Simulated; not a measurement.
# Magnetic order in a calculation of CoH

CoH in the cubic space group Fm3̄m. Collinear spins, r²SCAN. Red arrows stand for moments up, blue ones for moments down; the arrows' direction in space is only a way to draw them. Other atoms are drawn small. Thin lines mark a cell that repeats in the calculation.

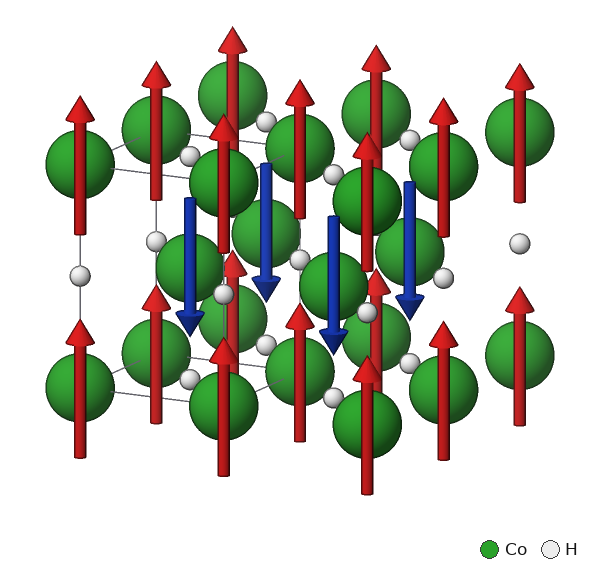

The Co atoms carry 0.80 μB each, as the program attributes them to the atoms. Counted once each, as many moments point up as down, so the order is antiferromagnetic; the picture shows some atoms more than once. Seen from any one Co atom, of the 12 Co at 2.61 Å, 4 are parallel and 8 antiparallel; all six Co at 3.69 Å are parallel; of the 24 Co at 4.51 Å, 8 are parallel and 16 antiparallel. One run doesn't tell whether another order has a lower energy.

The run (SCF, r2SCAN, spin-polarised, CoH, 4 atoms, k-mesh 18×9×18, cutoff 500 eV) took 60 s on 2 threads of Arm Neoverse N1, shared host.
